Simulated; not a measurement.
**Run report: C$_{4}$H$_{9}$GaS, molecular dynamics (part 1 of 2)**

The run: molecular dynamics of C$_{4}$H$_{9}$GaS. Method and program: RKS revPBE-d3bj/def2-SVP.

The geometry comes from this level: PBE0-D4/def2-TZVP. Figures and captions count atoms from 1; the log counts them from 0 in places.

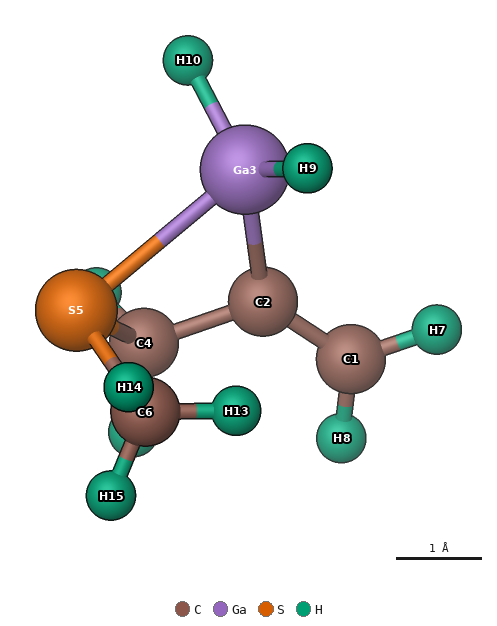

Fig. 1: The structure as given in the input (ball-and-stick view, seen at a tilt; atoms are numbered from 1 in the order of the input). Sticks mark near contacts.

## Input file
```yaml
crystal:
  periodic: [false, false, false]
  atoms:
    - {symbol: C, position_ang: [0.316615, -1.952182, 0.852256]}
    - {symbol: C, position_ang: [0.659994, -0.888210, 0.136647]}
    - {symbol: Ga, position_ang: [1.687199, 0.785251, 0.526093]}
    - {symbol: C, position_ang: [0.058482, -0.587944, -1.203534]}
    - {symbol: S, position_ang: [-0.215735, 1.218340, -1.209047]}
    - {symbol: C, position_ang: [-1.575768, 1.332970, -0.038310]}
    - {symbol: H, position_ang: [0.736986, -2.141151, 1.835026]}
    - {symbol: H, position_ang: [-0.393759, -2.693921, 0.486030]}
    - {symbol: H, position_ang: [1.345763, 1.638004, 1.802971]}
    - {symbol: H, position_ang: [2.997241, 1.041314, -0.305672]}
    - {symbol: H, position_ang: [0.778966, -0.744169, -2.012697]}
    - {symbol: H, position_ang: [-0.864798, -1.120530, -1.453761]}
    - {symbol: H, position_ang: [-1.360443, 0.733687, 0.847432]}
    - {symbol: H, position_ang: [-1.670761, 2.380532, 0.245881]}
    - {symbol: H, position_ang: [-2.499971, 0.998011, -0.509325]}
basis:
  gaussian: {orbitals: def2-SVP}
hamiltonian: {xc: {name: revPBE}, dispersion: d3bj}
md: {timestep: 1 fs, n_steps: 20, ensemble: nve, temperature: 1500, initial_velocities: maxwell_boltzmann, seed: 627}
```

Run as:
```bash
dft run in.yaml --threads 2 --pin off --events-out ev --progress --plain --max-ram 32768MiB --backend cpu
```

## What the program printed
```
Functional definition: revPBE
  name "revPBE"
  cite "Zhang & Yang, Phys. Rev. Lett. 80, 890 (1998) doi:10.1103/PhysRevLett.80.890"
  cite "Perdew, Burke & Ernzerhof, Phys. Rev. Lett. 77, 3865 (1996) doi:10.1103/PhysRevLett.77.3865"
  parameter kappa = 1.245
  parameter beta = 0.06672455060314922
  exchange = pbe_x(kappa = kappa, mu = beta*pi^2/3)
  correlation = pbe_c(beta = beta)
1714 factors; their error is unknown
mean field evaluation 1: about -67471.6959 eV, gradient 7.9e1 eV
mean field evaluation 2: about -67395.1211 eV, gradient 1.6e2 eV
mean field evaluation 4: about -67486.6732 eV, gradient 9.9e0 eV
mean field evaluation 8: about -67486.9220 eV, gradient 2.2e-1 eV
mean field evaluation 16: about -67486.8390 eV, gradient 6.7e-4 eV
mean field -67486.83897867 eV, -2480.0955882437 hartree, gradient 4.8e-5 eV, S^2 0.000000; 0 other end points of the search recorded, 0 dependent functions left out
the calculation of the forces begins
reference -67486.83903365 eV, -2480.0955902643 hartree; 40, 40 occupied and 111, 111 virtual orbitals, 1714 factors
md step     0: t =     0.00 fs  T =  1500.0 K  F+E_penalty+E_count = -67487.85293712 eV  E_kin = 2.520570 eV  conserved = -67485.33236714 eV  (31 SCF iters)
these checks for a lower state are left out or cut short: starts, cluster_reference, orbital_swaps, neighbouring_geometries, increment
1714 factors; their error is unknown
mean field -67486.63133340 eV, -2480.0879574208 hartree, gradient 2.6e-5 eV, S^2 0.000000; 0 other end points of the search recorded, 0 dependent functions left out
[... from here on the field's lines of each further geometry are left out, up to the last ...]
md step     1: t =     1.00 fs  T =  1384.2 K  F+E_penalty+E_count = -67487.64311754 eV  E_kin = 2.326062 eV  conserved = -67485.31705565 eV  (31 SCF iters, 3 dispersion substeps)
md step     2: t =     2.00 fs  T =  1168.9 K  F+E_penalty+E_count = -67487.25966582 eV  E_kin = 1.964143 eV  conserved = -67485.29552259 eV  (31 SCF iters, 3 dispersion substeps)
md step     3: t =     3.00 fs  T =  1017.0 K  F+E_penalty+E_count = -67487.00731678 eV  E_kin = 1.708904 eV  conserved = -67485.29841288 eV  (32 SCF iters, 3 dispersion substeps)
md step     4: t =     4.00 fs  T =   932.5 K  F+E_penalty+E_count = -67486.87143083 eV  E_kin = 1.566905 eV  conserved = -67485.30452589 eV  (31 SCF iters, 3 dispersion substeps)
md step     5: t =     5.00 fs  T =   866.0 K  F+E_penalty+E_count = -67486.75717825 eV  E_kin = 1.455240 eV  conserved = -67485.30193800 eV  (31 SCF iters, 3 dispersion substeps)
md step     6: t =     6.00 fs  T =   819.2 K  F+E_penalty+E_count = -67486.67894722 eV  E_kin = 1.376631 eV  conserved = -67485.30231603 eV  (32 SCF iters, 3 dispersion substeps)
md step     7: t =     7.00 fs  T =   789.9 K  F+E_penalty+E_count = -67486.63244650 eV  E_kin = 1.327329 eV  conserved = -67485.30511791 eV  (32 SCF iters, 3 dispersion substeps)
md step     8: t =     8.00 fs  T =   778.1 K  F+E_penalty+E_count = -67486.60483813 eV  E_kin = 1.307532 eV  conserved = -67485.29730594 eV  (32 SCF iters, 3 dispersion substeps)
md step     9: t =     9.00 fs  T =   847.4 K  F+E_penalty+E_count = -67486.71725799 eV  E_kin = 1.423899 eV  conserved = -67485.29335946 eV  (31 SCF iters, 3 dispersion substeps)
md step    10: t =    10.00 fs  T =  1007.1 K  F+E_penalty+E_count = -67487.00555913 eV  E_kin = 1.692242 eV  conserved = -67485.31331744 eV  (31 SCF iters, 3 dispersion substeps)
md step    11: t =    11.00 fs  T =  1116.3 K  F+E_penalty+E_count = -67487.19916619 eV  E_kin = 1.875763 eV  conserved = -67485.32340314 eV  (32 SCF iters, 3 dispersion substeps)
md step    12: t =    12.00 fs  T =  1093.4 K  F+E_penalty+E_count = -67487.14748647 eV  E_kin = 1.837316 eV  conserved = -67485.31017041 eV  (32 SCF iters, 3 dispersion substeps)
md step    13: t =    13.00 fs  T =  1027.3 K  F+E_penalty+E_count = -67487.02531278 eV  E_kin = 1.726218 eV  conserved = -67485.29909469 eV  (32 SCF iters, 3 dispersion substeps)
md step    14: t =    14.00 fs  T =   997.4 K  F+E_penalty+E_count = -67486.98271775 eV  E_kin = 1.675936 eV  conserved = -67485.30678214 eV  (32 SCF iters, 3 dispersion substeps)
md step    15: t =    15.00 fs  T =   964.0 K  F+E_penalty+E_count = -67486.92862070 eV  E_kin = 1.619840 eV  conserved = -67485.30878118 eV  (33 SCF iters, 3 dispersion substeps)
md step    16: t =    16.00 fs  T =   902.9 K  F+E_penalty+E_count = -67486.82055101 eV  E_kin = 1.517184 eV  conserved = -67485.30336674 eV  (33 SCF iters, 3 dispersion substeps)
md step    17: t =    17.00 fs  T =   844.3 K  F+E_penalty+E_count = -67486.72149291 eV  E_kin = 1.418678 eV  conserved = -67485.30281517 eV  (33 SCF iters, 3 dispersion substeps)
md step    18: t =    18.00 fs  T =   796.3 K  F+E_penalty+E_count = -67486.64407473 eV  E_kin = 1.338012 eV  conserved = -67485.30606265 eV  (32 SCF iters, 3 dispersion substeps)
md step    19: t =    19.00 fs  T =   751.8 K  F+E_penalty+E_count = -67486.56466967 eV  E_kin = 1.263343 eV  conserved = -67485.30132707 eV  (32 SCF iters, 3 dispersion substeps)
the calculation of the forces begins
reference -67485.59762994 eV, -2480.0499695192 hartree; 40, 40 occupied and 111, 111 virtual orbitals, 1714 factors
1714 factors; their error is unknown
mean field evaluation 192: about -67485.6785 eV, gradient 9.1e-1 eV
mean field -67485.59757453 eV, -2480.0499674832 hartree, gradient 1.6e-5 eV, S^2 0.000000; 1 other end points of the search recorded, 0 dependent functions left out
the calculation of the forces begins
reference -67485.59762994 eV, -2480.0499695192 hartree; 40, 40 occupied and 111, 111 virtual orbitals, 1714 factors
md step    20: t =    20.00 fs  T =   750.4 K  F+E_penalty+E_count = -67486.55959704 eV  E_kin = 1.260913 eV  conserved = -67485.29868410 eV  (32 SCF iters, 3 dispersion substeps)
```

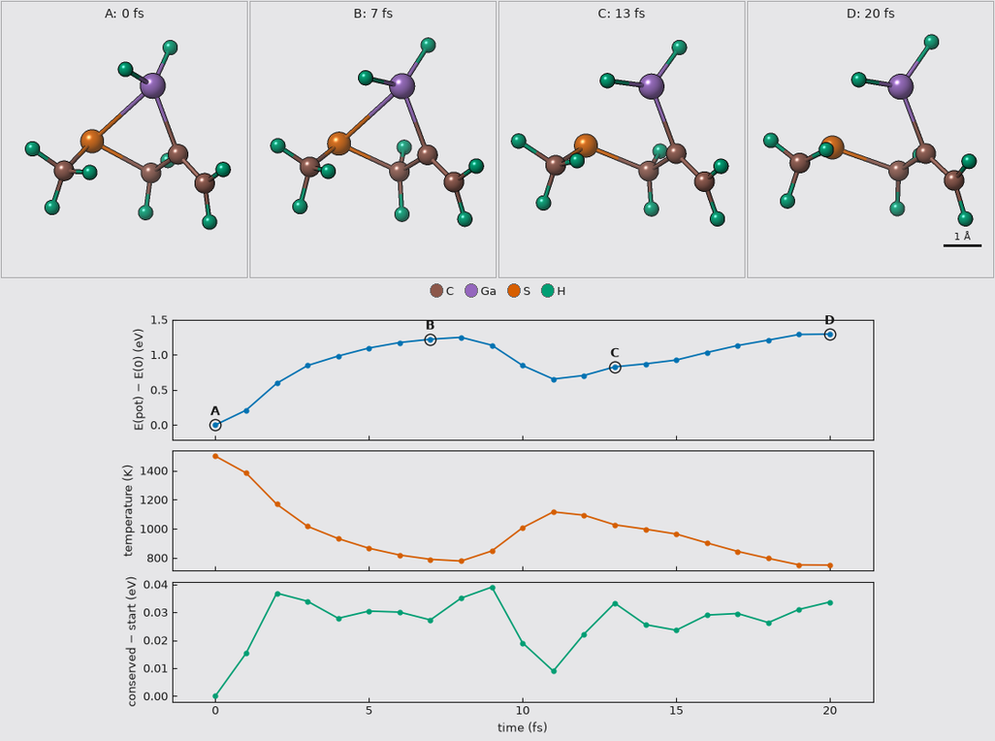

Fig. 2: Frames of the molecular dynamics (ball-and-stick, seen on its broad side) above the curves, on which the letters mark them. The trajectory kept here has 21 frames over 20 fs. The temperature starts at 1500 K, ranges from 750 to 1500 K and averages 932 K over the second half. The potential energy ends 1.293 eV above its first value. The conserved quantity stays within 0.039 eV. After an unweighted best fit of the last frame on the first, the root-mean-square displacement is 0.36 Å.

```
Total energy: -67486.55965244 eV, -2480.0853231942 hartree
Atom 0 at     0.481264    -1.999253     0.879241 Å, force     0.900465    -0.226527     2.624302 eV/Å
Atom 1 at     0.742120    -0.920610     0.132617 Å, force    -1.334100     0.169808    -1.467569 eV/Å
Atom 2 at     1.698741     0.733683     0.582940 Å, force     1.210727    -0.172078    -0.494046 eV/Å
Atom 3 at     0.185092    -0.598243    -1.276273 Å, force    -0.935200    -0.762763    -0.307206 eV/Å
Atom 4 at    -0.412691     1.225461    -1.354720 Å, force     1.110746    -0.216536    -0.367493 eV/Å
Atom 5 at    -1.598449     1.637864     0.057658 Å, force     1.437345    -4.500214    -0.838604 eV/Å
Atom 6 at     0.935982    -2.024747     1.967098 Å, force    -0.624923    -0.128296    -1.758663 eV/Å
Atom 7 at    -0.129242    -2.885594     0.657933 Å, force    -0.217541     0.006509    -0.402848 eV/Å
Atom 8 at     0.966613     1.733535     1.435061 Å, force    -0.407175     0.877495     0.914493 eV/Å
Atom 9 at     3.282576     0.825776     0.247993 Å, force    -0.473259     0.081454    -0.027861 eV/Å
Atom 10 at     1.031902    -0.778650    -1.959514 Å, force     0.695816     1.207083    -0.275555 eV/Å
Atom 11 at    -0.535952    -1.190716    -1.944427 Å, force    -0.202931    -0.076512     1.649417 eV/Å
Atom 12 at    -1.032437     1.273000     0.941323 Å, force    -0.963302     0.035273     0.240005 eV/Å
Atom 13 at    -1.574407     2.643917    -0.028174 Å, force     0.108017     4.180024    -0.017775 eV/Å
Atom 14 at    -2.588713     1.272348    -0.230596 Å, force    -0.304683    -0.474720     0.529403 eV/Å
Dipole moment:    -0.416135    -0.101213    -0.032683 e Å
```

## Trajectory as extended XYZ (Å, eV, eV/Å), 21 frames, from step=0 to step=20
```
15
Properties=species:S:1:pos:R:3:forces:R:3 step=0 time_fs=0.0 energy=-67487.85294 temperature=1500.0
C     0.3166   -1.9522    0.8523   -0.1538  -0.5302   0.4177
C     0.6600   -0.8882    0.1366    0.3520   0.6189  -0.3628
Ga    1.6872    0.7853    0.5261    0.1930   0.0748   0.1468
C     0.0585   -0.5879   -1.2035    0.0544  -0.1196   0.1509
S    -0.2157    1.2183   -1.2090    0.2099   0.6741  -0.5707
C    -1.5758    1.3330   -0.0383   -0.0121  -0.0121   0.0153
H     0.7370   -2.1412    1.8350    0.2369  -0.1203   0.5720
H    -0.3938   -2.6939    0.4860   -0.3923  -0.4165  -0.1919
H     1.3458    1.6380    1.8030   -0.0479   0.1066   0.1597
H     2.9972    1.0413   -0.3057    0.1590   0.0344  -0.1125
H     0.7790   -0.7442   -2.0127    0.3474  -0.0756  -0.4407
H    -0.8648   -1.1205   -1.4538   -0.4840  -0.2837  -0.1688
H    -1.3604    0.7337    0.8474    0.0900  -0.3142   0.4752
H    -1.6708    2.3805    0.2459   -0.0505   0.5451   0.1544
H    -2.5000    0.9980   -0.5093   -0.5020  -0.1816  -0.2445
15
Properties=species:S:1:pos:R:3:forces:R:3 step=1 time_fs=1.0 energy=-67487.64312 temperature=1384.2
C     0.3268   -1.9484    0.8620   -1.4126  -0.8716  -1.7550
C     0.6599   -0.8973    0.1348    0.7037   1.3100  -0.5877
Ga    1.6874    0.7825    0.5290    0.4936  -0.1924  -0.3503
C     0.0614   -0.5845   -1.2066    1.1785   0.1799   0.0837
S    -0.2254    1.2169   -1.2173    0.0923   0.6744  -0.3089
C    -1.5668    1.3434   -0.0384   -0.7666   1.9301   0.2842
H     0.7324   -2.1394    1.7923    1.1033  -0.4705   2.5947
H    -0.3641   -2.7148    0.4686   -0.1703  -0.1173   0.0121
H     1.3066    1.6270    1.7612   -0.1161   0.3828   0.5232
H     3.0377    1.0193   -0.2937   -0.1341   0.0043   0.0591
H     0.8151   -0.6406   -2.0285   -0.2030  -0.4441   0.0566
H    -0.8339   -1.1421   -1.4125   -1.0184  -0.5928  -0.6570
H    -1.4100    0.7748    0.8656    0.4853  -0.5608   0.8028
H    -1.6735    2.4530    0.2650    0.0895  -1.2827  -0.4575
H    -2.5061    0.9881   -0.4804   -0.3251   0.0505  -0.3002
15
Properties=species:S:1:pos:R:3:forces:R:3 step=2 time_fs=2.0 energy=-67487.25967 temperature=1168.9
C     0.3359   -1.9454    0.8704   -2.2429  -1.2760  -3.0854
C     0.6603   -0.9053    0.1325    1.0099   1.8958  -0.7408
Ga    1.6876    0.7798    0.5320    0.7812  -0.4230  -0.7516
C     0.0652   -0.5810   -1.2096    1.8807   0.3426  -0.1459
S    -0.2351    1.2156   -1.2257   -0.0276   0.6768  -0.0620
C    -1.5584    1.3554   -0.0383   -1.4632   2.7073   0.6666
H     0.7384   -2.1422    1.7743    1.5949  -0.6805   3.7065
H    -0.3361   -2.7368    0.4514    0.0329   0.1868   0.2408
H     1.2662    1.6197    1.7244   -0.1881   0.6202   0.8162
H     3.0770    0.9974   -0.2811   -0.3969  -0.0107   0.2050
H     0.8494   -0.5412   -2.0438   -0.7521  -0.9009   0.5567
H    -0.8128   -1.1693   -1.3775   -1.1324  -0.6535  -0.9972
H    -1.4549    0.8105    0.8915    0.7595  -0.5344   0.7208
H    -1.6754    2.5132    0.2798    0.1715  -2.2590  -0.8211
H    -2.5153    0.9786   -0.4543   -0.0273   0.3084  -0.3086
15
Properties=species:S:1:pos:R:3:forces:R:3 step=3 time_fs=3.0 energy=-67487.00732 temperature=1017.0
C     0.3432   -1.9433    0.8763   -2.0539  -1.9042  -2.4256
C     0.6616   -0.9118    0.1297    1.2524   2.3435  -0.8115
Ga    1.6879    0.7770    0.5348    0.9981  -0.5576  -0.9759
C     0.0706   -0.5771   -1.2127    1.8830   0.2188  -0.3538
S    -0.2447    1.2146   -1.2341   -0.1356   0.6813   0.1549
C    -1.5512    1.3696   -0.0376   -2.0456   2.6807   1.2416
H     0.7596   -2.1515    1.7919    1.2031  -0.4730   2.8233
H    -0.3078   -2.7570    0.4364    0.1385   0.3931   0.4298
H     1.2241    1.6183    1.6955   -0.2288   0.7580   0.9632
H     3.1124    0.9754   -0.2665   -0.6061  -0.0094   0.3150
H     0.8764   -0.4505   -2.0537   -1.1040  -1.3780   0.8714
H    -0.8025   -1.2028   -1.3520   -0.7465  -0.3584  -1.1817
H    -1.4925    0.8412    0.9243    0.9533  -0.3065   0.2516
H    -1.6756    2.5518    0.2867    0.2091  -2.6236  -0.9996
H    -2.5247    0.9721   -0.4312    0.2831   0.5354  -0.3028
15
Properties=species:S:1:pos:R:3:forces:R:3 step=4 time_fs=4.0 energy=-67486.87143 temperature=932.5
C     0.3489   -1.9428    0.8802   -1.1863  -2.5044  -0.6799
C     0.6638   -0.9165    0.1261    1.4024   2.5890  -0.7650
Ga    1.6884    0.7741    0.5374    1.0996  -0.5561  -0.9829
C     0.0774   -0.5731   -1.2161    1.3892  -0.1331  -0.4438
S    -0.2544    1.2137   -1.2424   -0.2292   0.6900   0.3407
C    -1.5457    1.3859   -0.0360   -2.4604   2.2295   1.8224
H     0.7924   -2.1653    1.8365    0.2952  -0.0089   0.8452
H    -0.2782   -2.7734    0.4255    0.1345   0.4647   0.5472
H     1.1798    1.6241    1.6757   -0.2033   0.7570   0.9247
H     3.1420    0.9533   -0.2490   -0.7512   0.0070   0.3869
H     0.8929   -0.3730   -2.0553   -1.2115  -1.7915   0.9624
H    -0.7994   -1.2397   -1.3378   -0.1073   0.1609  -1.2615
H    -1.5210    0.8689    0.9595    1.1026  -0.0443  -0.3535
H    -1.6738    2.5652    0.2840    0.2116  -2.5507  -1.0410
H    -2.5315    0.9707   -0.4110    0.5141   0.6908  -0.3018
15
Properties=species:S:1:pos:R:3:forces:R:3 step=5 time_fs=5.0 energy=-67486.75718 temperature=866.0
C     0.3536   -1.9443    0.8836   -0.2649  -2.6954   0.7391
C     0.6672   -0.9190    0.1220    1.4339   2.5703  -0.5636
Ga    1.6890    0.7711    0.5399    1.0691  -0.4207  -0.7953
C     0.0854   -0.5692   -1.2198    0.7273  -0.5445  -0.3938
S    -0.2642    1.2131   -1.2507   -0.3113   0.7070   0.5011
C    -1.5421    1.4040   -0.0328   -2.6350   1.4720   2.1691
H     0.8280   -2.1792    1.8891   -0.5027   0.3914  -0.8488
H    -0.2472   -2.7854    0.4199    0.0367   0.4003   0.5832
H     1.1335    1.6372    1.6648   -0.0979   0.6222   0.7229
H     3.1644    0.9312   -0.2277   -0.8286   0.0358   0.4213
H     0.8978   -0.3126   -2.0477   -1.0986  -2.0879   0.8525
H    -0.7973   -1.2751   -1.3358    0.4838   0.6826  -1.2754
H    -1.5390    0.8961    0.9913    1.2071   0.1352  -0.8558
H    -1.6700    2.5542    0.2713    0.1713  -2.0220  -0.9435
H    -2.5333    0.9760   -0.3936    0.6099   0.7536  -0.3131
```

Run time: the run behind this (15 atoms in its input) needed 67 s (wall time) on 2 threads of AMD EPYC 7R13. The host was shared, so the time is rough. The program was a development build.
